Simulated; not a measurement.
## CoO: geometry relaxation (part 1 of 4)

System: CoO (interface cell, 16 atoms in the cell).
Method: DFT PBE, scalar-relativistic, plane waves, PAW, spin-polarised.

The structure derives from an entry of the Crystallography Open Database. It belongs to a series of runs on one base structure; here: antiphase boundary on (0 0 1), species swapped. Figures and captions count atoms from 1; the log counts them from 0 in places.

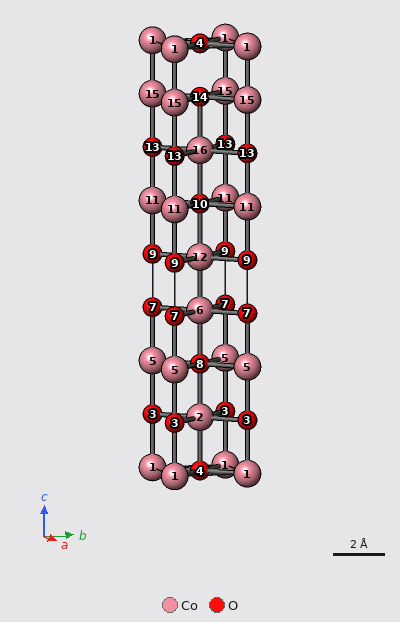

*The starting structure (ball-and-stick view of the cell of the calculation, seen slightly off an axis; atoms are numbered from 1 in the order of the input).*

## Input file
```yaml
crystal:
  lattice:
    - [3.004011013, 0.0, 0.0]
    - [0.0, 3.004011013, 0.0]
    - [0.0, 0.0, 16.9932524645]
  atoms:
    - { symbol: Co, position: [0.0, 0.0, 0.0], spin: 2.74 }
    - { symbol: Co, position: [0.5, 0.5, 0.125], spin: 2.74 }
    - { symbol: O, position: [0.0, 0.0, 0.125], spin: 0.35 }
    - { symbol: O, position: [0.5, 0.5, 0.0], spin: 0.35 }
    - { symbol: Co, position: [0.0, 0.0, 0.25], spin: 2.74 }
    - { symbol: Co, position: [0.5, 0.5, 0.375], spin: 2.74 }
    - { symbol: O, position: [0.0, 0.0, 0.375], spin: 0.35 }
    - { symbol: O, position: [0.5, 0.5, 0.25], spin: 0.35 }
    - { symbol: O, position: [0.0, 0.0, 0.5], spin: 0.35 }
    - { symbol: O, position: [0.5, 0.5, 0.625], spin: 0.35 }
    - { symbol: Co, position: [0.0, 0.0, 0.625], spin: 2.74 }
    - { symbol: Co, position: [0.5, 0.5, 0.5], spin: 2.74 }
    - { symbol: O, position: [0.0, 0.0, 0.75], spin: 0.35 }
    - { symbol: O, position: [0.5, 0.5, 0.875], spin: 0.35 }
    - { symbol: Co, position: [0.0, 0.0, 0.875], spin: 2.74 }
    - { symbol: Co, position: [0.5, 0.5, 0.75], spin: 2.74 }
basis:
  ecutwfc: 420
kpoints:
  mp_grid: { grid: [12, 12, 2] }
hamiltonian:
  xc: pbe
scf:
  occupations: { method: gaussian, width: 0.1 }
  lower_state_search: "off"
output:
  forces: true
  stress: true
  eigenvalues: true
  populations: true
  write_density: true
  write_potential: true
  elf: true
  volumetric_format: npy
magnetization:
  spin_polarized: true
relax:
  adjacent_minimum: "off"
  f_tol: 0.02
  max_steps: 45
  cell: { fix: [a, b, alpha, beta, gamma], stress_tol: 0.1 }
```

Run as:
```bash
dft run input.yaml --threads 2 --pin off --max-ram 5120MiB --backend cpu --events-out ev --progress --plain --runs-dir out
```

## Log
```
Engine: dft, x86_64-unknown-linux-gnu
Pseudopotentials: kind: paw
Pseudopotential: Co, paw, valence charge 17, recommended cutoff 420 eV (normal), Co.paw
Pseudopotential: O, paw, valence charge 6, recommended cutoff 420 eV (normal), O.paw
Functional definition: PBE
  parameter kappa = 0.804
  parameter beta = 0.06672455060314922
  exchange = pbe_x(kappa = kappa, mu = beta*pi^2/3)
  correlation = pbe_c(beta = beta)
Crystal: 16 atoms, lattice volume = 153.349 Å³
Basis set: ecut = 420 eV, 2945 PW (Γ), exchange–correlation on 48×48×240 points (8 copies of the dense FFT grid, shifted against one another)
Bands: 126, of which v1, the nominal top of the filled ones, is band 92 counted from 1 (91 counted from 0)
Symmetry: 32 space group operations
Space group: I4/mmm (ITA 139), of the structure as read, at distance tolerance 5.4e-5 Å
Magnetic group: BNS 139.531 (UNI 1191), of the structure as read, at distance tolerance 5.4e-5 Å
k-points: 56 of 288
Non-local potential: Co, projectors of the file, l = 0: 3, l = 1: 2, l = 2: 3, l = 3: 1
Non-local potential: O, projectors of the file, l = 0: 2, l = 1: 2, l = 2: 1
PAW form: soft (Blöchl's): semilocal exchange-correlation on the pseudo side does not see the compensation charge
PAW one-centre angular grid: Co, 590 points (default); XC on 64 Gauss nodes
PAW one-centre angular grid: O, 110 points (default); XC on 64 Gauss nodes
Initial density: superposition of atomic densities (chi_scale 0.1, normalization cell, long waves kept (reshape's long-wave potential 0.00 eV rms))
Starting moments: Σ|m| = 24.72 μB on 16 of 16 sites
Initial wavefunctions: pseudopotential atomic-orbital guess
Functional: x = pbe(κ = 0.804, μ = 0.2195149727645171), c = pbe(β = 0.06672455060314922)
SCF iter   1: F=—  HF=-45564.141446 eV  |F-HF|=—  |Δ(HF+E_count)|=         —  Δρ=4.42e-1 (↑1.49e-1 ↓4.42e-1)  dr2=3.80e2  dr2_m=5.16e1  M=8.039 μB ∫|m|=8.109 μB  β_m=0.30  ethr=3.10e-3  ⟨swp⟩=5.1  Hψ=44802  notcnv=0  defer=224
preconditioner: auto → Kerker (q_TF=auto, 2.812 Å⁻¹)  [metal: Δε(μ)=0.002 eV  Ē_g=12.218 eV  σ=0.100 eV  W_gap=0.01  n_scr=58 (ndim 8)  ℏωp=32.8 eV  f_vac=0.000  D(μ)=16.81/eV (n_scr^D=220)]
spin=Collinear: Kerker preconditioning applied to the charge; magnetization (m = ρ↑ − ρ↓) channel mixes plain (no charge-response kernel on spin).
SCF iter   2: F=—  HF=-45540.230947 eV  |F-HF|=—  |Δ(HF+E_count)|=    2.39e1  Δρ=1.73e-1 (↑8.20e-2 ↓1.73e-1)  dr2=5.16e1  dr2_m=5.34e0  M=21.037 μB ∫|m|=21.106 μB  β_m=0.30  ethr=3.10e-3  ⟨swp⟩=3.7  Hψ=33715  notcnv=0  defer=2028
SCF iter   3: F=—  HF=-45536.787806 eV  |F-HF|=—  |Δ(HF+E_count)|=    3.44e0  Δρ=2.57e-1 (↑4.96e-2 ↓2.57e-1)  dr2=2.08e2  dr2_m=1.67e1  M=19.752 μB ∫|m|=19.936 μB  β_m=0.30  ethr=3.10e-3  ⟨swp⟩=3.0  Hψ=29586  notcnv=0  defer=1884
SCF iter   4: F=—  HF=-45534.551410 eV  |F-HF|=—  |Δ(HF+E_count)|=    2.24e0  Δρ=9.08e-2 (↑3.29e-2 ↓9.08e-2)  dr2=2.40e1  dr2_m=2.34e0  M=20.733 μB ∫|m|=20.867 μB  β_m=0.30  ethr=3.10e-3  ⟨swp⟩=2.0  Hψ=18451  notcnv=0  defer=1899
SCF iter   5: F=—  HF=-45535.545393 eV  |F-HF|=—  |Δ(HF+E_count)|=   9.94e-1  Δρ=1.52e-1 (↑3.06e-2 ↓1.52e-1)  dr2=5.15e1  dr2_m=7.59e0  M=16.688 μB ∫|m|=16.871 μB  β_m=0.30  ethr=3.10e-3  ⟨swp⟩=2.6  Hψ=21033  notcnv=0  defer=1892
SCF iter   6: F=—  HF=-45534.727648 eV  |F-HF|=—  |Δ(HF+E_count)|=   8.18e-1  Δρ=6.40e-2 (↑1.68e-2 ↓6.40e-2)  dr2=1.00e1  dr2_m=1.32e0  M=18.275 μB ∫|m|=18.446 μB  β_m=0.30  ethr=3.10e-3  ⟨swp⟩=2.0  Hψ=17779  notcnv=0  defer=1938
SCF iter   7: F=—  HF=-45534.629983 eV  |F-HF|=—  |Δ(HF+E_count)|=   9.77e-2  Δρ=2.28e-2 (↑1.41e-2 ↓2.28e-2)  dr2=2.10e-1  dr2_m=4.49e-1  M=19.258 μB ∫|m|=19.445 μB  β_m=0.30  ethr=3.10e-3  ⟨swp⟩=1.9  Hψ=13630  notcnv=0  defer=1938
Mixer restart at iter 7: flushing history
spin-set hold released at iteration 7 (site moments contracting): the magnetisation degrees of freedom join the quasi-Newton model from the next iteration; the mixer history was flushed
SCF iter   8: F=—  HF=-45534.694217 eV  |F-HF|=—  |Δ(HF+E_count)|=   6.42e-2  Δρ=2.41e-2 (↑1.30e-2 ↓2.41e-2)  dr2=6.46e-1  dr2_m=3.98e-1  M=19.463 μB ∫|m|=19.664 μB  β_m=0.30  ethr=1.14e-4  ⟨swp⟩=1.1  Hψ=16249  notcnv=0  defer=1898
SCF iter   9: F=—  HF=-45534.830375 eV  |F-HF|=—  |Δ(HF+E_count)|=   1.36e-1  Δρ=5.25e-2 (↑1.36e-2 ↓5.25e-2)  dr2=8.79e0  dr2_m=6.36e-1  M=19.061 μB ∫|m|=19.284 μB  β_m=0.02  ethr=1.14e-4  ⟨swp⟩=2.0  Hψ=17187  notcnv=0  defer=1898  recentre
SCF iter  10: F=—  HF=-45534.695298 eV  |F-HF|=—  |Δ(HF+E_count)|=   1.35e-1  Δρ=1.68e-2 (↑1.12e-2 ↓1.68e-2)  dr2=6.02e-2  dr2_m=2.63e-1  M=19.391 μB ∫|m|=19.596 μB  β_m=0.05  ethr=1.14e-4  ⟨swp⟩=2.0  Hψ=17704  notcnv=0  defer=1898
SCF iter  11: F=—  HF=-45534.709900 eV  |F-HF|=—  |Δ(HF+E_count)|=   1.46e-2  Δρ=1.54e-2 (↑1.07e-2 ↓1.54e-2)  dr2=4.94e-2  dr2_m=2.29e-1  M=19.417 μB ∫|m|=19.626 μB  β_m=0.14  ethr=3.27e-5  ⟨swp⟩=1.0  Hψ=14658  notcnv=0  defer=1898
SCF iter  12: F=—  HF=-45534.762218 eV  |F-HF|=—  |Δ(HF+E_count)|=   5.23e-2  Δρ=1.06e-2 (↑5.68e-3 ↓1.06e-2)  dr2=1.31e-1  dr2_m=7.68e-2  M=19.577 μB ∫|m|=19.814 μB  β_m=0.33  ethr=2.68e-5  ⟨swp⟩=2.0  Hψ=19143  notcnv=0  defer=1898
SCF iter  13: F=—  HF=-45534.787440 eV  |F-HF|=—  |Δ(HF+E_count)|=   2.52e-2  Δρ=1.22e-2 (↑2.35e-3 ↓1.22e-2)  dr2=4.26e-1  dr2_m=4.43e-2  M=19.739 μB ∫|m|=20.001 μB  β_m=0.44  ethr=2.68e-5  ⟨swp⟩=2.2  Hψ=17756  notcnv=0  defer=1898
SCF iter  14: F=—  HF=-45534.782704 eV  |F-HF|=—  |Δ(HF+E_count)|=   4.74e-3  Δρ=1.86e-3 (↑6.19e-4 ↓1.86e-3)  dr2=1.46e-2  dr2_m=1.41e-3  M=19.714 μB ∫|m|=19.979 μB  β_m=0.48  ethr=2.68e-5  ⟨swp⟩=1.0  Hψ=12344  notcnv=0  defer=1898
SCF iter  15: F=—  HF=-45534.782750 eV  |F-HF|=—  |Δ(HF+E_count)|=   4.64e-5  Δρ=4.10e-4 (↑4.00e-4 ↓4.10e-4)  dr2=8.64e-4  dr2_m=5.72e-5  M=19.718 μB ∫|m|=19.984 μB  β_m=0.68  ethr=7.92e-6  ⟨swp⟩=1.0  Hψ=13648  notcnv=0  defer=1898
SCF iter  16: F=—  HF=-45534.783198 eV  |F-HF|=—  |Δ(HF+E_count)|=   4.48e-4  Δρ=2.78e-3 (↑7.10e-4 ↓2.78e-3)  dr2=2.53e-2  dr2_m=1.70e-3  M=19.717 μB ∫|m|=19.982 μB  β_m=0.68  ethr=4.70e-7  ⟨swp⟩=2.0  Hψ=22353  notcnv=0  defer=1898
SCF iter  17: F=—  HF=-45534.782867 eV  |F-HF|=—  |Δ(HF+E_count)|=   3.32e-4  Δρ=1.84e-3 (↑3.58e-4 ↓1.84e-3)  dr2=1.05e-2  dr2_m=9.59e-4  M=19.734 μB ∫|m|=19.999 μB  β_m=0.48  ethr=4.70e-7  ⟨swp⟩=2.1  Hψ=16960  notcnv=0  defer=1898
SCF iter  18: F=—  HF=-45534.782757 eV  |F-HF|=—  |Δ(HF+E_count)|=   1.09e-4  Δρ=6.14e-4 (↑1.31e-4 ↓6.14e-4)  dr2=1.42e-3  dr2_m=8.88e-5  M=19.722 μB ∫|m|=19.988 μB  β_m=0.41  ethr=4.70e-7  ⟨swp⟩=1.0  Hψ=12397  notcnv=0  defer=1898
SCF iter  19: F=—  HF=-45534.782729 eV  |F-HF|=—  |Δ(HF+E_count)|=   2.80e-5  Δρ=3.86e-4 (↑1.08e-4 ↓3.86e-4)  dr2=5.97e-4  dr2_m=3.36e-5  M=19.718 μB ∫|m|=19.984 μB  β_m=0.29  ethr=4.70e-7  ⟨swp⟩=1.0  Hψ=12212  notcnv=0  defer=1898
SCF iter  20: F=—  HF=-45534.782744 eV  |F-HF|=—  |Δ(HF+E_count)|=   1.48e-5  Δρ=8.97e-5 (↑4.83e-5 ↓8.97e-5)  dr2=5.78e-5  dr2_m=1.26e-6  M=19.715 μB ∫|m|=19.981 μB  β_m=0.29  ethr=3.25e-7  ⟨swp⟩=1.0  Hψ=12251  notcnv=0  defer=1898
SCF iter  21: F=—  HF=-45534.781633 eV  |F-HF|=—  |Δ(HF+E_count)|=   1.11e-3  Δρ=5.40e-5 (↑4.02e-5 ↓5.40e-5)  dr2=1.84e-5  dr2_m=4.04e-7  M=19.714 μB ∫|m|=19.980 μB  β_m=0.42  ethr=3.14e-8  ⟨swp⟩=2.0  Hψ=19230  notcnv=0  defer=1898
SCF iter  22: F=—  HF=-45534.781634 eV  |F-HF|=—  |Δ(HF+E_count)|=   4.32e-7  Δρ=2.95e-5 (↑1.57e-5 ↓2.95e-5)  dr2=1.18e-6  dr2_m=5.35e-7  M=19.713 μB ∫|m|=19.979 μB  β_m=0.51  ethr=1.00e-8  ⟨swp⟩=1.0  Hψ=12251  notcnv=0  defer=1898
SCF iter  23: F=—  HF=-45534.781634 eV  |F-HF|=—  |Δ(HF+E_count)|=   2.82e-7  Δρ=7.42e-5 (↑2.20e-5 ↓7.42e-5)  dr2=1.92e-5  dr2_m=1.41e-6  M=19.714 μB ∫|m|=19.980 μB  β_m=0.51  ethr=6.44e-10  ⟨swp⟩=2.0  Hψ=15738  notcnv=0  defer=1898
SCF iter  24: F=—  HF=-45534.781634 eV  |F-HF|=—  |Δ(HF+E_count)|=   2.06e-7  Δρ=3.87e-5 (↑6.78e-6 ↓3.87e-5)  dr2=4.24e-6  dr2_m=4.16e-7  M=19.713 μB ∫|m|=19.979 μB  β_m=0.53  ethr=6.44e-10  ⟨swp⟩=2.3  Hψ=16320  notcnv=0  defer=1898
SCF iter  25: F=—  HF=-45534.781634 eV  |F-HF|=—  |Δ(HF+E_count)|=   2.85e-8  Δρ=8.67e-6 (↑1.83e-6 ↓8.67e-6)  dr2=1.26e-7  dr2_m=2.53e-8  M=19.713 μB ∫|m|=19.979 μB  β_m=0.59  ethr=6.44e-10  ⟨swp⟩=1.0  Hψ=12251  notcnv=0  defer=1898
SCF iter  26: F=—  HF=-45534.781634 eV  |F-HF|=—  |Δ(HF+E_count)|=   6.87e-9  Δρ=1.19e-5 (↑3.02e-6 ↓1.19e-5)  dr2=4.50e-7  dr2_m=3.10e-8  M=19.713 μB ∫|m|=19.979 μB  β_m=0.62  ethr=5.43e-11  ⟨swp⟩=13.1  Hψ=90732  notcnv=0  recentre
iter 27 did not close the SCF: its close was put off until two iterations running show no level that it waits for move by more than its bar (scf_convergence_deferred on its scf_iter line)
SCF iter  27: F=-45534.781634 eV  HF=-45534.781634 eV  |F-HF|=3.80e-9  |Δ(HF+E_count)|=   5.89e-9  Δρ=1.99e-6 (↑6.32e-7 ↓1.99e-6)  dr2=4.95e-9  dr2_m=1.20e-9  M=19.713 μB ∫|m|=19.979 μB  β_m=0.58  ethr=5.43e-11  ⟨swp⟩=5.8  Hψ=65519  notcnv=0
SCF iter  28: F=-45534.781634 eV  HF=-45534.781634 eV  |F-HF|=3.55e-9  |Δ(HF+E_count)|=  1.46e-10  Δρ=1.32e-6 (↑5.56e-7 ↓1.32e-6)  dr2=4.16e-9  dr2_m=5.04e-10  M=19.713 μB ∫|m|=19.979 μB  ethr=2.69e-12  ⟨swp⟩=5.0  Hψ=64592  notcnv=0
SCF 1 converged in 28 iterations: F = -45534.781634 eV  dr2 = 4.16e-9
  greatest PAW one-centre occupation: 1.003 electrons in one spin orbital (limit 2), on the Co atom at site 15 (counted from 0), in its partial waves of l = 1
relax step   1: F+E_penalty+E_count = -45534.78163367 eV  Δ(F+E_penalty+E_count) = +0.000e0 eV  max|allowed force component| = 2.861e0 eV/Å  Δτ_max = 0.0000 Å  P = -2.850 GPa  Ω = 153.349 Å³  fix = [a, b, alpha, beta, gamma]  reactions: a -9.991, b -9.991 GPa  (28 SCF iters, dr2 threshold 1.00e-7 eV, accepted)
Crystal: 16 atoms, lattice volume = 156.357 Å³
Basis set: ecut = 420 eV, 2993 PW (Γ), exchange–correlation on 48×48×240 points (8 copies of the dense FFT grid, shifted against one another)
Initial density: handed on by an earlier stage of this run
Starting moments: Σ|m| = 24.72 μB on 16 of 16 sites; this step starts from the density that it was given
Initial wavefunctions: those handed on with the density
```

The PBE cell relaxation behind this (16 atoms in its input) took 17 min of wall time on 2 threads of Intel Xeon 6975P-C (Granite Rapids), with a peak memory of 1.6 GiB. The host was shared with other jobs. The program was a development build.
